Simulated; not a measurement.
**Single-point calculation of Si₂NH₇S**

System: Si₂NH₇S, multiplicity 3.
Method: UKS wB97X-V/STO-3G.

Some settings of this run were made unusual or wrong on purpose. The geometry comes from this level: PBE0-D4/def2-TZVP.

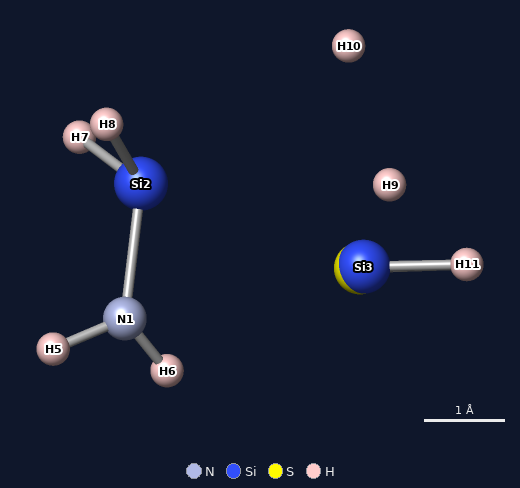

*The structure as given in the input (ball-and-stick view, seen at a tilt; atoms are numbered from 1 in the order of the input). Sticks are drawn by distance; a stretched bond gets none, so the picture shows separate pieces.*

### Input file
```yaml
crystal:
  periodic: [false, false, false]
  atoms:
    - {symbol: N, position_ang: [-1.042321, 1.619908, 0.049759]}
    - {symbol: Si, position_ang: [0.311972, 0.955267, -0.775124]}
    - {symbol: Si, position_ang: [-0.952756, -2.122494, 0.449746]}
    - {symbol: S, position_ang: [-1.002756, -2.122494, 0.399746]}
    - {symbol: H, position_ang: [-1.422451, 2.514601, -0.213693]}
    - {symbol: H, position_ang: [-1.762802, 1.002163, 0.388772]}
    - {symbol: H, position_ang: [0.105819, 0.636426, -2.222105]}
    - {symbol: H, position_ang: [1.444837, 1.918936, -0.713973]}
    - {symbol: H, position_ang: [1.297282, -0.763628, 1.746058]}
    - {symbol: H, position_ang: [1.914472, -1.798073, -0.339586]}
    - {symbol: H, position_ang: [-0.626099, -2.995848, 1.348411]}
basis:
  gaussian: {orbitals: STO-3G, nuclear_model: gaussian}
magnetization: {spin_polarized: true, initial_magnetization: 2}
hamiltonian: {xc: {name: wB97X-V}}
scf: {lower_state_search: full}
```

Hardware: 4 threads of AMD EPYC, 23 GiB of memory available, shared host.

Run as:
```bash
dft run in.yaml --threads 4 --pin off --events-out ev --progress --plain --max-ram 10444MiB
```

### Output
```
Functional definition: wB97X-V
  name "wB97X-V"
  cite "Mardirossian & Head-Gordon, Phys. Chem. Chem. Phys. 16, 9904 (2014) doi:10.1039/C3CP54374A"
  cite "Becke, J. Chem. Phys. 107, 8554 (1997) doi:10.1063/1.475007"
  cite "Vydrov & Van Voorhis, J. Chem. Phys. 133, 244103 (2010) doi:10.1063/1.3521275"
  parameter omega = 0.3/bohr
  parameter cx = 0.167
  parameter cx1 = 0.603
  parameter cx2 = 1.194
  parameter css0 = 0.556
  parameter css1 = -0.257
  parameter cos0 = 1.219
  parameter cos1 = -1.850
  parameter b = 6.0
  parameter c = 0.01
  exchange = spin_sum(e_x_unif_sr(omega)*poly(b97_u_x, 1 - cx, cx1, cx2)) + cx*exact_x_sr(omega) + exact_x_lr(omega)
  correlation = spin_sum(e_c_pw_same_spin*poly(b97_u_same, css0, css1))
      + integral(e_c_pw_opposite_spin*poly(b97_u_opposite, cos0, cos1)) + vv10(b, c)
457 factors; integrals over basis functions are off by at most 4.2e-5 eV
203 factors; integrals over basis functions are off by at most 4.0e-6 eV
mean field evaluation 1: about 2103.0919 eV, gradient 8.1e1 eV
mean field evaluation 2: about 2102.8722 eV, gradient 8.1e1 eV
mean field evaluation 4: about 2089.1160 eV, gradient 2.3e1 eV
mean field evaluation 8: about 2074.6458 eV, gradient 8.9e-1 eV
mean field evaluation 16: about 2073.8891 eV, gradient 2.3e0 eV
mean field evaluation 32: about 2073.6877 eV, gradient 1.1e0 eV
mean field evaluation 64: about 2074.0192 eV, gradient 3.1e-3 eV
mean field evaluation 96: about 2094.5087 eV, gradient 6.8e1 eV
mean field evaluation 128: about 2087.0891 eV, gradient 9.4e0 eV
mean field evaluation 160: about 2364.2671 eV, gradient 7.7e2 eV
mean field evaluation 192: about 2075.0444 eV, gradient 2.0e0 eV
mean field evaluation 224: about 2134.8157 eV, gradient 5.6e1 eV
mean field evaluation 256: about 2077.4739 eV, gradient 1.2e1 eV
a density is far from that of the atoms, so the factors are made again for it
496 factors; integrals over basis functions are off by at most 3.3e-5 eV
203 factors; integrals over basis functions are off by at most 3.0e-6 eV
mean field evaluation 288: about 2073.6013 eV, gradient 2.0e-5 eV
mean field 2073.60127062 eV, 76.2034411578 hartree, gradient 2.1e-5 eV, S^2 2.854894; 0 other end points of the search recorded, 0 dependent functions left out
reference 2073.60127129 eV, 76.2034411826 hartree; 30, 28 occupied and 9, 11 virtual orbitals, 496 factors
Total energy: 2073.60127129 eV, 76.2034411826 hartree
```

### What the run reported

```csv
quantity,value
outcome,converged
total energy,2073.6013 eV
⟨S²⟩,2.855
SCF solution under orbital rotations,stable
wall time,20 s (CPU time 74 s)
peak memory,0.32 GiB
```

### Diagnosis

This input holds a deliberate fault: two atoms are placed far too close. The run converged all the same; its numbers are those of the faulty input and shouldn't be used. ⟨S²⟩ is 2.85 against 2.00 for a pure state: the solution is spin-contaminated.
